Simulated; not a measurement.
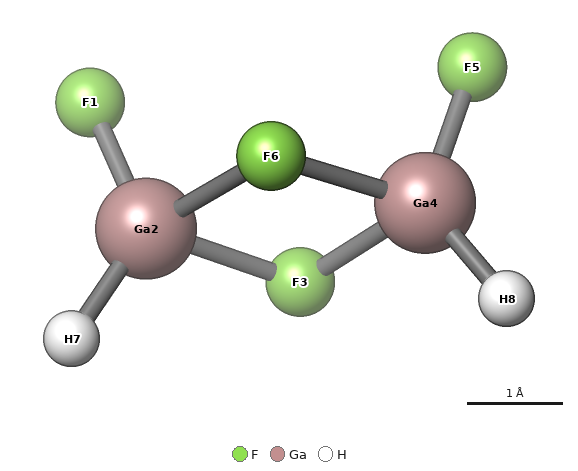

*The structure as given in the input (ball-and-stick view, seen at a tilt; atoms are numbered from 1 in the order of the input). Sticks mark near contacts.*

**Ga2H2F4: molecular dynamics (part 1 of 2)**

The run: molecular dynamics of Ga2H2F4, SMILES [F][GaH-]1[F+][GaH-]([F])[F+]1. Method and program: RKS BLYP/6-31G*.

The geometry comes from this level: PBE0-D4/def2-TZVP. Figures and captions count atoms from 1; the log counts them from 0 in places.

## Input
```yaml
crystal:
  periodic: [false, false, false]
  atoms:
    - {symbol: F, position_ang: [2.156956, -1.357817, 0.281869]}
    - {symbol: Ga, position_ang: [1.378424, 0.176315, 0.517603]}
    - {symbol: F, position_ang: [0.352411, 0.472590, -1.082399]}
    - {symbol: Ga, position_ang: [-1.403969, -0.026494, -0.476608]}
    - {symbol: F, position_ang: [-1.653753, -1.635559, -1.079744]}
    - {symbol: F, position_ang: [-0.390932, -0.245668, 1.143937]}
    - {symbol: H, position_ang: [1.949168, 1.466408, 1.122526]}
    - {symbol: H, position_ang: [-2.388306, 1.150225, -0.427194]}
basis:
  gaussian: {orbitals: "6-31G*"}
hamiltonian: {xc: {name: BLYP}}
md: {timestep: 0.5 fs, n_steps: 20, ensemble: nvt_nose_hoover, temperature: 500, initial_velocities: maxwell_boltzmann, seed: 38}
```

Launched with:
```bash
dft run in.yaml --threads 4 --pin off --events-out ev --progress --plain --max-ram 11315MiB
```

## Output
```
Functional definition: BLYP
  name "BLYP"
  cite "Becke, Phys. Rev. A 38, 3098 (1988) doi:10.1103/PhysRevA.38.3098"
  cite "Lee, Yang & Parr, Phys. Rev. B 37, 785 (1988) doi:10.1103/PhysRevB.37.785"
  parameter beta = 0.0042
  parameter a = 0.04918
  parameter b = 0.132
  parameter c = 0.2533
  parameter d = 0.349
  exchange = b88_x(beta = beta)
  correlation = lyp_c(a = a, b = b, c = c, d = d)
1384 factors; their error is unknown
mean field evaluation 1: about -115641.0901 eV, gradient 7.8e1 eV
mean field evaluation 2: about -115585.0348 eV, gradient 2.1e2 eV
mean field evaluation 4: about -115649.2290 eV, gradient 1.2e1 eV
mean field evaluation 8: about -115649.4466 eV, gradient 4.5e-2 eV
mean field evaluation 16: about -115649.4067 eV, gradient 3.1e-5 eV
mean field -115649.40669047 eV, -4250.0373058916 hartree, gradient 3.1e-5 eV, S^2 0.000000; 0 other end points of the search recorded, 0 dependent functions left out
the calculation of the forces begins
reference -115649.40711376 eV, -4250.0373214470 hartree; 50, 50 occupied and 84, 84 virtual orbitals, 1384 factors
md step     0: t =     0.00 fs  T =   500.0 K  F+E_penalty+E_count = -115649.40669047 eV  E_kin = 0.387780 eV  conserved = -115649.01891048 eV  (27 SCF iters)
these checks for a lower state are left out or cut short: starts, cluster_reference, orbital_swaps, neighbouring_geometries, increment
1384 factors; their error is unknown
mean field -115649.39956272 eV, -4250.0370439515 hartree, gradient 2.4e-5 eV, S^2 0.000000; 0 other end points of the search recorded, 0 dependent functions left out
[... from here on the field's lines of each further geometry are left out, up to the last ...]
md step     1: t =     0.50 fs  T =   490.8 K  F+E_penalty+E_count = -115649.39956272 eV  E_kin = 0.380678 eV  conserved = -115649.01888443 eV  (29 SCF iters)
md step     2: t =     1.00 fs  T =   477.9 K  F+E_penalty+E_count = -115649.38948678 eV  E_kin = 0.370657 eV  conserved = -115649.01882994 eV  (29 SCF iters)
md step     3: t =     1.50 fs  T =   462.3 K  F+E_penalty+E_count = -115649.37729776 eV  E_kin = 0.358543 eV  conserved = -115649.01875682 eV  (29 SCF iters)
md step     4: t =     2.00 fs  T =   445.4 K  F+E_penalty+E_count = -115649.36412263 eV  E_kin = 0.345448 eV  conserved = -115649.01867854 eV  (28 SCF iters)
md step     5: t =     2.50 fs  T =   428.8 K  F+E_penalty+E_count = -115649.35117251 eV  E_kin = 0.332572 eV  conserved = -115649.01860876 eV  (29 SCF iters)
md step     6: t =     3.00 fs  T =   413.9 K  F+E_penalty+E_count = -115649.33952545 eV  E_kin = 0.320980 eV  conserved = -115649.01856009 eV  (29 SCF iters)
md step     7: t =     3.50 fs  T =   401.6 K  F+E_penalty+E_count = -115649.32994298 eV  E_kin = 0.311428 eV  conserved = -115649.01853855 eV  (29 SCF iters)
md step     8: t =     4.00 fs  T =   392.3 K  F+E_penalty+E_count = -115649.32277050 eV  E_kin = 0.304261 eV  conserved = -115649.01854461 eV  (29 SCF iters)
md step     9: t =     4.50 fs  T =   386.1 K  F+E_penalty+E_count = -115649.31792959 eV  E_kin = 0.299408 eV  conserved = -115649.01857220 eV  (29 SCF iters)
md step    10: t =     5.00 fs  T =   382.2 K  F+E_penalty+E_count = -115649.31499906 eV  E_kin = 0.296454 eV  conserved = -115649.01861294 eV  (29 SCF iters)
md step    11: t =     5.50 fs  T =   380.1 K  F+E_penalty+E_count = -115649.31334479 eV  E_kin = 0.294777 eV  conserved = -115649.01865735 eV  (29 SCF iters)
md step    12: t =     6.00 fs  T =   378.7 K  F+E_penalty+E_count = -115649.31226416 eV  E_kin = 0.293680 eV  conserved = -115649.01869815 eV  (29 SCF iters)
md step    13: t =     6.50 fs  T =   377.2 K  F+E_penalty+E_count = -115649.31110545 eV  E_kin = 0.292518 eV  conserved = -115649.01873007 eV  (30 SCF iters)
md step    14: t =     7.00 fs  T =   374.9 K  F+E_penalty+E_count = -115649.30934852 eV  E_kin = 0.290771 eV  conserved = -115649.01875107 eV  (30 SCF iters)
md step    15: t =     7.50 fs  T =   371.5 K  F+E_penalty+E_count = -115649.30664033 eV  E_kin = 0.288088 eV  conserved = -115649.01876158 eV  (30 SCF iters)
md step    16: t =     8.00 fs  T =   366.5 K  F+E_penalty+E_count = -115649.30279611 eV  E_kin = 0.284281 eV  conserved = -115649.01876265 eV  (31 SCF iters)
md step    17: t =     8.50 fs  T =   360.1 K  F+E_penalty+E_count = -115649.29778501 eV  E_kin = 0.279317 eV  conserved = -115649.01875634 eV  (31 SCF iters)
md step    18: t =     9.00 fs  T =   352.4 K  F+E_penalty+E_count = -115649.29170898 eV  E_kin = 0.273299 eV  conserved = -115649.01874280 eV  (30 SCF iters)
md step    19: t =     9.50 fs  T =   343.6 K  F+E_penalty+E_count = -115649.28479285 eV  E_kin = 0.266451 eV  conserved = -115649.01872239 eV  (31 SCF iters)
the calculation of the forces begins
reference -115649.27780103 eV, -4250.0325692918 hartree; 50, 50 occupied and 84, 84 virtual orbitals, 1384 factors
1384 factors; their error is unknown
mean field evaluation 192: about -115649.2774 eV, gradient 4.0e-3 eV
mean field -115649.27737917 eV, -4250.0325537888 hartree, gradient 1.1e-5 eV, S^2 0.000000; 1 other end points of the search recorded, 0 dependent functions left out
the calculation of the forces begins
reference -115649.27780103 eV, -4250.0325692918 hartree; 50, 50 occupied and 84, 84 virtual orbitals, 1384 factors
md step    20: t =    10.00 fs  T =   334.1 K  F+E_penalty+E_count = -115649.27737917 eV  E_kin = 0.259115 eV  conserved = -115649.01869513 eV  (30 SCF iters)
```

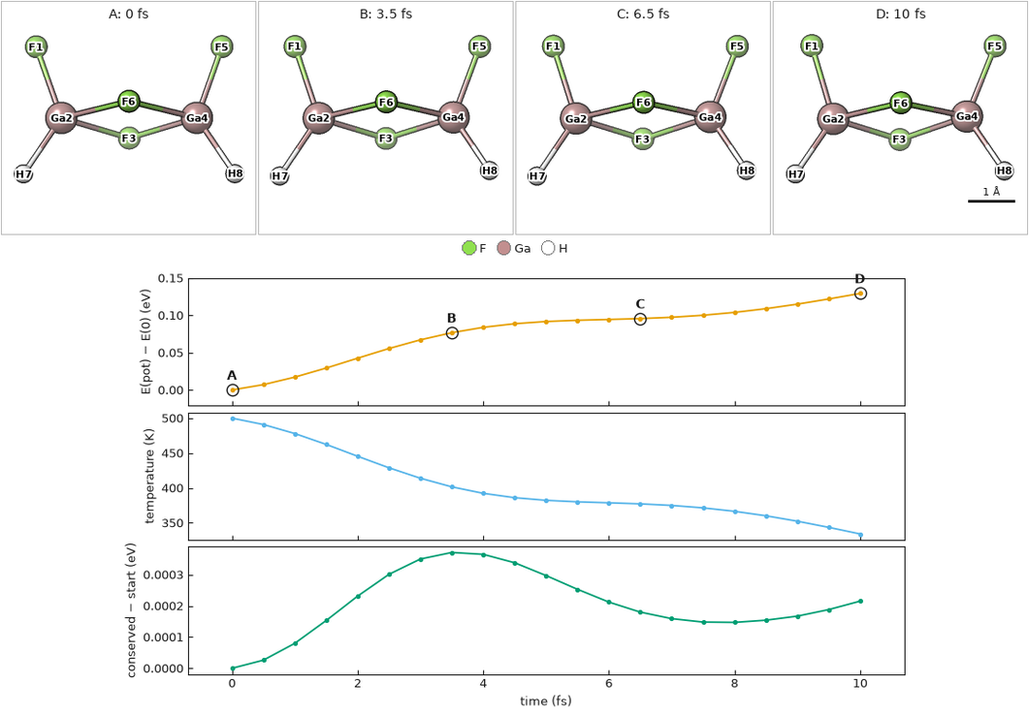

*Frames of the molecular dynamics (ball-and-stick, seen at a tilt) above the curves, on which the letters mark them.*

The trajectory kept here has 21 frames over 10 fs. The temperature starts at 500 K, ranges from 334 to 500 K and averages 366 K over the second half. The potential energy ends 0.129 eV above its first value. The conserved quantity stays within 0.00037 eV. After an unweighted best fit of the last frame on the first, the root-mean-square displacement is 0.10 Å, and H8 has moved furthest (0.17 Å).

```
Total energy: -115649.27780103 eV, -4250.0325692918 hartree
Atom 0 at     2.066116    -1.389809     0.283909 Å, force     0.365767    -0.432907    -0.079939 eV/Å
Atom 1 at     1.374954     0.193261     0.506021 Å, force     0.624702     0.311272     0.670192 eV/Å
Atom 2 at     0.373359     0.509563    -1.072394 Å, force    -0.025289     0.317022    -1.029704 eV/Å
Atom 3 at    -1.371186    -0.049772    -0.461394 Å, force    -1.699060     0.741375    -0.148671 eV/Å
Atom 4 at    -1.677691    -1.648403    -1.115171 Å, force     0.013999    -0.146705    -0.166020 eV/Å
Atom 5 at    -0.400081    -0.212267     1.134172 Å, force     0.120527    -0.399863     1.220949 eV/Å
Atom 6 at     1.918389     1.464859     1.190582 Å, force     0.154752     0.082459    -0.005629 eV/Å
Atom 7 at    -2.444211     1.108433    -0.121782 Å, force     0.444602    -0.472653    -0.461180 eV/Å
Dipole moment:     0.000673     0.666993     0.141256 e Å
```

## Trajectory as extended XYZ (Å, eV, eV/Å), 21 frames, from step=0 to step=20
```
8
Properties=species:S:1:pos:R:3:forces:R:3 step=0 time_fs=0.0 energy=-115649.40669 temperature=500.0
F     2.1570   -1.3578    0.2819    0.3664  -0.5902  -0.0667
Ga    1.3784    0.1763    0.5176    0.2955   0.3926   0.2222
F     0.3524    0.4726   -1.0824    0.2365   0.2867  -0.7231
Ga   -1.4040   -0.0265   -0.4766   -0.4168   0.3410  -0.0332
F    -1.6538   -1.6356   -1.0797   -0.1622  -0.6286  -0.2559
F    -0.3909   -0.2457    1.1439   -0.2533  -0.1880   0.7505
H     1.9492    1.4664    1.1225    0.1265   0.2049   0.1103
H    -2.3883    1.1502   -0.4272   -0.1926   0.1817  -0.0041
8
Properties=species:S:1:pos:R:3:forces:R:3 step=1 time_fs=0.5 energy=-115649.39956 temperature=490.8
F     2.1519   -1.3586    0.2821    0.3861  -0.6142  -0.0712
Ga    1.3781    0.1768    0.5168    0.3560   0.5402   0.3111
F     0.3532    0.4740   -1.0808    0.2333   0.2947  -0.7600
Ga   -1.4022   -0.0277   -0.4758   -0.3622   0.2224  -0.0492
F    -1.6548   -1.6356   -1.0812   -0.1532  -0.6250  -0.2605
F    -0.3913   -0.2436    1.1422   -0.2355  -0.2073   0.7956
H     1.9495    1.4744    1.1302    0.0759   0.0770   0.0471
H    -2.3821    1.1383   -0.4098   -0.3004   0.3121  -0.0130
8
Properties=species:S:1:pos:R:3:forces:R:3 step=2 time_fs=1.0 energy=-115649.38949 temperature=477.9
F     2.1469   -1.3595    0.2823    0.4041  -0.6354  -0.0752
Ga    1.3777    0.1774    0.5160    0.4157   0.6825   0.3993
F     0.3541    0.4755   -1.0793    0.2289   0.3025  -0.7953
Ga   -1.4004   -0.0289   -0.4750   -0.3145   0.1111  -0.0690
F    -1.6559   -1.6357   -1.0827   -0.1440  -0.6184  -0.2643
F    -0.3916   -0.2416    1.1406   -0.2162  -0.2259   0.8398
H     1.9499    1.4826    1.1379    0.0266  -0.0486  -0.0159
H    -2.3767    1.1271   -0.3925   -0.4005   0.4322  -0.0195
8
Properties=species:S:1:pos:R:3:forces:R:3 step=3 time_fs=1.5 energy=-115649.37730 temperature=462.3
F     2.1419   -1.3605    0.2825    0.4203  -0.6538  -0.0787
Ga    1.3774    0.1779    0.5152    0.4728   0.8150   0.4845
F     0.3550    0.4771   -1.0779    0.2232   0.3099  -0.8289
Ga   -1.3986   -0.0300   -0.4742   -0.2788   0.0138  -0.0915
F    -1.6570   -1.6358   -1.0842   -0.1348  -0.6092  -0.2671
F    -0.3920   -0.2397    1.1391   -0.1958  -0.2437   0.8827
H     1.9505    1.4906    1.1456   -0.0196  -0.1675  -0.0765
H    -2.3722    1.1170   -0.3752   -0.4874   0.5355  -0.0243
8
Properties=species:S:1:pos:R:3:forces:R:3 step=4 time_fs=2.0 energy=-115649.36412 temperature=445.4
F     2.1370   -1.3615    0.2826    0.4345  -0.6690  -0.0818
Ga    1.3770    0.1785    0.5145    0.5264   0.9343   0.5649
F     0.3559    0.4786   -1.0766    0.2161   0.3168  -0.8608
Ga   -1.3968   -0.0312   -0.4734   -0.2603  -0.0633  -0.1155
F    -1.6582   -1.6361   -1.0858   -0.1255  -0.5972  -0.2691
F    -0.3924   -0.2377    1.1377   -0.1746  -0.2608   0.9241
H     1.9510    1.4983    1.1532   -0.0612  -0.2763  -0.1331
H    -2.3688    1.1081   -0.3579   -0.5554   0.6155  -0.0287
8
Properties=species:S:1:pos:R:3:forces:R:3 step=5 time_fs=2.5 energy=-115649.35117 temperature=428.8
F     2.1321   -1.3627    0.2828    0.4466  -0.6810  -0.0845
Ga    1.3767    0.1792    0.5137    0.5754   1.0377   0.6392
F     0.3569    0.4802   -1.0754    0.2076   0.3233  -0.8907
Ga   -1.3950   -0.0324   -0.4726   -0.2631  -0.1153  -0.1392
F    -1.6593   -1.6364   -1.0874   -0.1164  -0.5827  -0.2702
F    -0.3928   -0.2358    1.1365   -0.1528  -0.2771   0.9637
H     1.9513    1.5053    1.1604   -0.0974  -0.3724  -0.1842
H    -2.3668    1.1007   -0.3408   -0.5999   0.6674  -0.0341
```

The run behind this (8 atoms in its input) took 43 s on 4 threads of Arm Neoverse V2. The host was shared with other jobs. The program was a development build.
